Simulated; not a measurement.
# Ionising uranium step by step, U⁴⁶⁺ to U⁶⁸⁺

Aim: the successive ionisation energies of uranium, each ion in the ground configuration that NIST lists, set against the tabulated values. Each value is a difference of total energies (Δ-SCF).

Method: scalar-relativistic Kohn-Sham, PBEsol, spin-polarised, spherical densities, finite nucleus; open shells are filled with parallel spins first. Code: a radial shooting solver on a logarithmic mesh, Libxc functionals.

### Step 1. What is computed

| Property | Result |
| --- | --- |
| element | uranium (Z = 92) |
| charges | 46 to 68 |
| first configuration | [Kr] 4d10 |
| last configuration | [Ar] 3d6 |

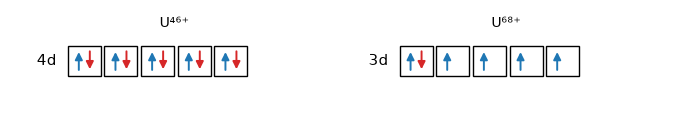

Occupation of the outer shells (arrows by Hund's rule).

### Step 2. U⁴⁶⁺, [Kr] 4d10

The run's settings:

```text
Z 92
configuration [Kr] 4d10 5s0 5p0
relativity scalar-relativistic
functional pbe_sol,pbe_sol
spin polarised
nucleus finite rms 5.8571 fm
c 137.035999084
```

### Step 3. U⁴⁷⁺, [Kr] 4d9

Input: that of step 2 with these lines changed.

```diff
@@ -1,3 +1,3 @@
 Z 92
-configuration [Kr] 4d10 5s0 5p0
+configuration [Kr] 4d9
 relativity scalar-relativistic
```

### Step 4. U⁴⁸⁺, [Kr] 4d8

Input: that of step 3 with these lines changed.

```diff
@@ -1,3 +1,3 @@
 Z 92
-configuration [Kr] 4d9
+configuration [Kr] 4d8
 relativity scalar-relativistic
```

### Step 5. U⁴⁹⁺, [Kr] 4d7

Input: that of step 4 with these lines changed.

```diff
@@ -1,3 +1,3 @@
 Z 92
-configuration [Kr] 4d8
+configuration [Kr] 4d7
 relativity scalar-relativistic
```

### Step 6. U⁵⁰⁺, [Kr] 4d6

Input: that of step 5 with these lines changed.

```diff
@@ -1,3 +1,3 @@
 Z 92
-configuration [Kr] 4d7
+configuration [Kr] 4d6 5s0 5p0
 relativity scalar-relativistic
```

### Step 7. U⁵¹⁺, [Kr] 4d5

Input: that of step 6 with these lines changed.

```diff
@@ -1,3 +1,3 @@
 Z 92
-configuration [Kr] 4d6 5s0 5p0
+configuration [Kr] 4d5 5s0 5p0
 relativity scalar-relativistic
```

### Step 8. U⁵²⁺, [Kr] 4d4

Input: that of step 7 with these lines changed.

```diff
@@ -1,3 +1,3 @@
 Z 92
-configuration [Kr] 4d5 5s0 5p0
+configuration [Kr] 4d4
 relativity scalar-relativistic
```

### Step 9. U⁵³⁺, [Kr] 4d3

Input: that of step 8 with these lines changed.

```diff
@@ -1,3 +1,3 @@
 Z 92
-configuration [Kr] 4d4
+configuration [Kr] 4d3 5s0 5p0
 relativity scalar-relativistic
```

### Step 10. U⁵⁴⁺, [Kr] 4d2

Input: that of step 9 with these lines changed.

```diff
@@ -1,3 +1,3 @@
 Z 92
-configuration [Kr] 4d3 5s0 5p0
+configuration [Kr] 4d2
 relativity scalar-relativistic
```

### Step 11. U⁵⁵⁺, [Kr] 4d1

Input: that of step 10 with these lines changed.

```diff
@@ -1,3 +1,3 @@
 Z 92
-configuration [Kr] 4d2
+configuration [Kr] 4d1 5s0 5p0
 relativity scalar-relativistic
```

### Step 12. U⁵⁶⁺, [Kr]

Input: that of step 11 with these lines changed.

```diff
@@ -1,3 +1,3 @@
 Z 92
-configuration [Kr] 4d1 5s0 5p0
+configuration [Kr] 5s0 4d0
 relativity scalar-relativistic
```

### Step 13. U⁵⁷⁺, [Ar] 3d10 4s2 4p5

Input: that of step 12 with these lines changed.

```diff
@@ -1,3 +1,3 @@
 Z 92
-configuration [Kr] 5s0 4d0
+configuration [Ar] 3d10 4s2 4p5
 relativity scalar-relativistic
```

### Step 14. U⁵⁸⁺, [Ar] 3d10 4s2 4p4

Input: that of step 13 with these lines changed.

```diff
@@ -1,3 +1,3 @@
 Z 92
-configuration [Ar] 3d10 4s2 4p5
+configuration [Ar] 3d10 4s2 4p4
 relativity scalar-relativistic
```

### Step 15. U⁵⁹⁺, [Ar] 3d10 4s2 4p3

Input: that of step 14 with these lines changed.

```diff
@@ -1,3 +1,3 @@
 Z 92
-configuration [Ar] 3d10 4s2 4p4
+configuration [Ar] 3d10 4s2 4p3 5s0 4d0
 relativity scalar-relativistic
```

### Step 16. U⁶⁰⁺, [Ar] 3d10 4s2 4p2

The run's settings:

```text
Z 92
configuration [Ar] 3d10 4s2 4p2
relativity scalar-relativistic
functional pbe_sol,pbe_sol
spin polarised
nucleus finite rms 5.8571 fm
c 137.035999084
```

### Step 17. U⁶¹⁺, [Ar] 3d10 4s2 4p1

Input: that of step 16 with these lines changed.

```diff
@@ -1,3 +1,3 @@
 Z 92
-configuration [Ar] 3d10 4s2 4p2
+configuration [Ar] 3d10 4s2 4p1
 relativity scalar-relativistic
```

### Step 18. U⁶²⁺, [Ar] 3d10 4s2

Input: that of step 17 with these lines changed.

```diff
@@ -1,3 +1,3 @@
 Z 92
-configuration [Ar] 3d10 4s2 4p1
+configuration [Ar] 3d10 4s2
 relativity scalar-relativistic
```

### Step 19. U⁶³⁺, [Ar] 3d10 4s1

Input: that of step 18 with these lines changed.

```diff
@@ -1,3 +1,3 @@
 Z 92
-configuration [Ar] 3d10 4s2
+configuration [Ar] 3d10 4s1
 relativity scalar-relativistic
```

### Step 20. U⁶⁴⁺, [Ar] 3d10

Input: that of step 19 with these lines changed.

```diff
@@ -1,3 +1,3 @@
 Z 92
-configuration [Ar] 3d10 4s1
+configuration [Ar] 3d10 4s0 4p0
 relativity scalar-relativistic
```

### Step 21. U⁶⁵⁺, [Ar] 3d9

Input: that of step 20 with these lines changed.

```diff
@@ -1,3 +1,3 @@
 Z 92
-configuration [Ar] 3d10 4s0 4p0
+configuration [Ar] 3d9
 relativity scalar-relativistic
```

### Step 22. U⁶⁶⁺, [Ar] 3d8

Input: that of step 21 with these lines changed.

```diff
@@ -1,3 +1,3 @@
 Z 92
-configuration [Ar] 3d9
+configuration [Ar] 3d8
 relativity scalar-relativistic
```

### Step 23. U⁶⁷⁺, [Ar] 3d7

Input: that of step 22 with these lines changed.

```diff
@@ -1,3 +1,3 @@
 Z 92
-configuration [Ar] 3d8
+configuration [Ar] 3d7
 relativity scalar-relativistic
```

### Step 24. U⁶⁸⁺, [Ar] 3d6

Input: that of step 23 with these lines changed.

```diff
@@ -1,3 +1,3 @@
 Z 92
-configuration [Ar] 3d7
+configuration [Ar] 3d6
 relativity scalar-relativistic
```

**Question.** What will these runs give? Wanted: for each run, species; configuration; Δ-SCF; −ε(HOMO); NIST; error.

As calculated:

| species | configuration | Δ-SCF (eV) | −ε(HOMO) (eV) | NIST (eV) | error (%) |
| --- | --- | --- | --- | --- | --- |
| U⁴⁶⁺ | [Kr] 4d10 | 2602.6 | 2569.5 | 2578 (theory) | +1.0 |
| U⁴⁷⁺ | [Kr] 4d9 | 2673.0 | 2639.7 | 2646 (theory) | +1.0 |
| U⁴⁸⁺ | [Kr] 4d8 | 2743.8 | 2710.4 | 2718 (theory) | +0.9 |
| U⁴⁹⁺ | [Kr] 4d7 | 2814.9 | 2781.3 | 2794 (theory) | +0.7 |
| U⁵⁰⁺ | [Kr] 4d6 | 2886.2 | 2852.6 | 2867 (theory) | +0.7 |
| U⁵¹⁺ | [Kr] 4d5 | 2976.3 | 2941.7 | 2938 (theory) | +1.3 |
| U⁵²⁺ | [Kr] 4d4 | 3049.9 | 3015.1 | 3073 (theory) | -0.8 |
| U⁵³⁺ | [Kr] 4d3 | 3123.9 | 3088.9 | 3147 (theory) | -0.7 |
| U⁵⁴⁺ | [Kr] 4d2 | 3198.2 | 3163.1 | 3228 (theory) | -0.9 |
| U⁵⁵⁺ | [Kr] 4d1 | 3272.7 | 3237.5 | 3301 (theory) | -0.9 |
| U⁵⁶⁺ | [Kr] | 3686.9 | 3653.1 | 3602 (theory) | +2.4 |
| U⁵⁷⁺ | [Ar] 3d10 4s2 4p5 | 3759.8 | 3726.3 | 3675 (theory) | +2.3 |
| U⁵⁸⁺ | [Ar] 3d10 4s2 4p4 | 3831.6 | 3798.8 | 3753 (theory) | +2.1 |
| U⁵⁹⁺ | [Ar] 3d10 4s2 4p3 | 3924.8 | 3890.2 | 3827 (theory) | +2.6 |
| U⁶⁰⁺ | [Ar] 3d10 4s2 4p2 | 3999.1 | 3964.8 | 4214 (theory) | -5.1 |
| U⁶¹⁺ | [Ar] 3d10 4s2 4p1 | 4072.2 | 4038.6 | 4299 (theory) | -5.3 |
| U⁶²⁺ | [Ar] 3d10 4s2 | 4534.0 | 4499.6 | 4513 (theory) | +0.5 |
| U⁶³⁺ | [Ar] 3d10 4s1 | 4618.7 | 4584.0 | 4598 (semi-emp.) | +0.5 |
| U⁶⁴⁺ | [Ar] 3d10 | 7473.2 | 7393.8 | 7393 (theory) | +1.1 |
| U⁶⁵⁺ | [Ar] 3d9 | 7642.5 | 7562.6 | 7550 (theory) | +1.2 |
| U⁶⁶⁺ | [Ar] 3d8 | 7812.5 | 7732.3 | 7730 (theory) | +1.1 |
| U⁶⁷⁺ | [Ar] 3d7 | 7983.3 | 7902.7 | 7910 (theory) | +0.9 |

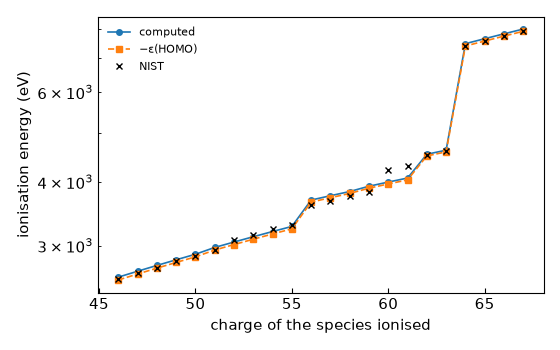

Ionisation energy against charge, on a logarithmic scale.

What this shows: Reference values: NIST Atomic Spectra Database (exp. measured, semi-emp. semi-empirical, theory a theoretical value adopted there). Per unit of the charge left behind, the cost jumps most at U⁶⁴⁺ ([Ar] 3d10): from 4618.7 to 7473.2 eV. There the highest level belongs to another shell. Minus the highest eigenvalue gives 99 to 99 % of the Δ-SCF value along the ladder. Open shells are spherical and high-spin; term and fine-structure splittings are not resolved. Spin-orbit splitting is averaged out at the scalar-relativistic level.

Timing: 23 timed runs behind this took 0.14 to 0.22 s of wall time each (median 0.19 s), on one thread (processor not recorded).
